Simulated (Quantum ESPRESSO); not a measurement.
## A series of single points on Cr

System: Cr (1 atom in the cell).
Method: Kohn-Sham DFT of a periodic cell, LDA, PseudoDojo 0.4.1 SR LDA standard, spin-polarised (Quantum ESPRESSO 7.5).

The 7 runs differ only in the geometry, by an even scaling of the cell at fixed fractional positions. The structure derives from a Materials Project entry.

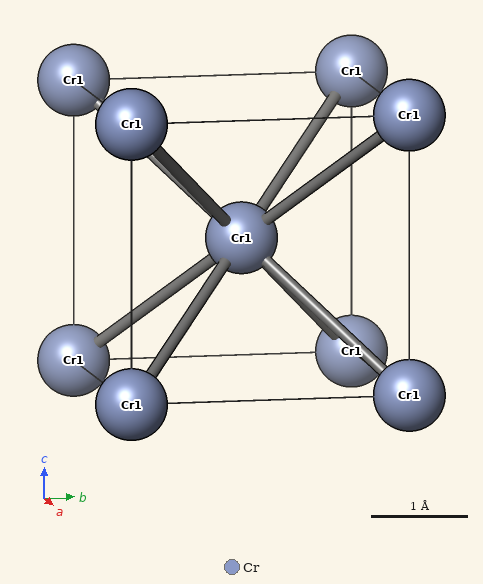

Figure 1. The structure of run 4 (ball-and-stick view of the cell 2 times as large as that of the calculation, set on its symmetry axes, seen slightly off an axis; atoms are numbered from 1 in the order of the input).

### Input of run 4
```
&CONTROL
  calculation = 'scf'
  prefix = 'pwscf'
  outdir = './tmp'
  pseudo_dir = './pseudo'
  tprnfor = .true.
  tstress = .true.
  disk_io = 'nowf'
/
&SYSTEM
  ibrav = 0
  nat = 1
  ntyp = 1
  ecutwfc = 94
  nbnd = 16
  occupations = 'smearing'
  smearing = 'fd'
  degauss = 0.00367493
  nspin = 2
  starting_magnetization(1) = 0.2143
/
&ELECTRONS
  conv_thr = 2d-10
  electron_maxstep = 120
  mixing_beta = 0.3
/
ATOMIC_SPECIES
Cr    51.9961 Cr.upf
CELL_PARAMETERS angstrom
  -1.4844496776    1.4844496776    1.4844496776
   1.4844496776   -1.4844496776    1.4844496776
   1.4844496776    1.4844496776   -1.4844496776
ATOMIC_POSITIONS crystal
Cr     0.0000000000    0.0000000000    0.0000000000
K_POINTS automatic
12 12 12 0 0 0
```

Command:
```bash
OMP_NUM_THREADS=1 pw.x -in pw.in > pw.out
```

Run 5 differs from it as follows:
```diff
-  -1.4844496776    1.4844496776    1.4844496776
-   1.4844496776   -1.4844496776    1.4844496776
-   1.4844496776    1.4844496776   -1.4844496776
+  -1.4942807567    1.4942807567    1.4942807567
+   1.4942807567   -1.4942807567    1.4942807567
+   1.4942807567    1.4942807567   -1.4942807567
```

### Results, with one run withheld

| run | volume per atom (Å³) | free energy per atom, from the lowest run given (meV) | pressure (GPa) |
| --- | --- | --- | --- |
| 1 | 12.299 | 0.00 | −29.20 |
| 2 | 12.561 | 50.40 | −32.56 |
| 3 | 12.823 | 105.95 | −35.52 |
| 4 | 13.084 | 166.02 | −38.09 |
| 5 | 13.346 | ? | ? |
| 6 | 13.608 | 297.43 | −42.28 |
| 7 | 13.870 | 367.82 | −43.97 |

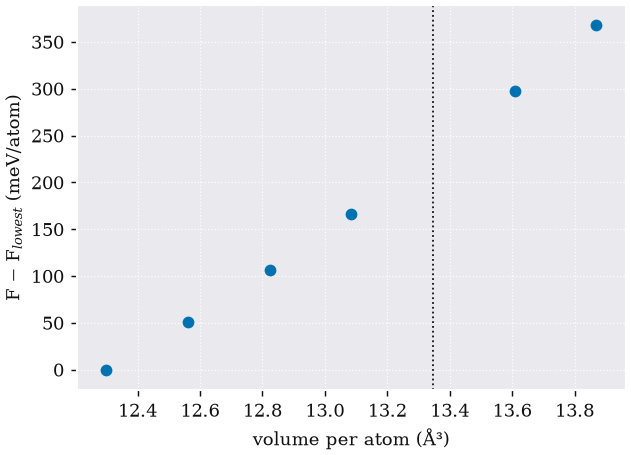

Figure 2. Free energy per atom of the runs given; the dotted line marks run 5.

What should run 5 give?

A cubic polynomial in V^(−2/3) (the Birch–Murnaghan form), fitted to the 6 runs given, misses them by at most 0.07 meV per atom. With x = V^(−2/3) − 0.18067 Å⁻², it reads F = 151.29 − 25281 x + 5.2009e+05 x² + 1.1318e+06 x³ (meV per atom). At run 5 it gives 230.02 meV per atom, and the run itself gives 230.01. The slope of the fit gives a pressure −dF/dV of −40.27 GPa there, and the run prints −40.33 GPa. The two needn't agree exactly: the fit is approximate, and the printed stress is taken on a finite basis. The fit has no minimum inside this range.

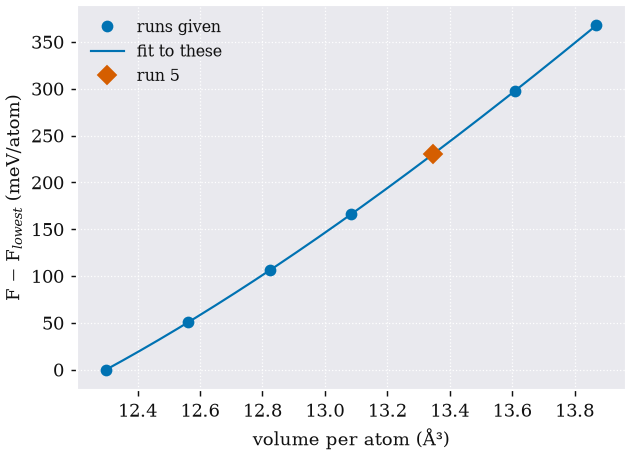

Figure 3. The fit and the withheld run.

### Some lines of the output (run 5)
```
[...]
     total energy              =    -177.84476590 Ry
     total energy              =    -177.84796558 Ry
     total energy              =    -177.85087918 Ry
     total energy              =    -177.85107540 Ry
     total energy              =    -177.85112588 Ry
     total energy              =    -177.85112394 Ry
     total energy              =    -177.85113159 Ry
     total energy              =    -177.85113305 Ry
     total energy              =    -177.85113318 Ry
     the Fermi energy is    16.2104 ev
!    total energy              =    -177.85113319 Ry
     The total energy is F=E-TS. E is the sum of the following terms:
     Computing stress (Cartesian axis) and pressure
          total   stress  (Ry/bohr**3)                   (kbar)     P=     -403.31
```

Cost: 7 timed runs behind this (LDA single point) needed 43 to 54 s of wall time each (median 49 s), on one thread of Arm Neoverse V1. The hosts were shared with other jobs, which can slow a run.
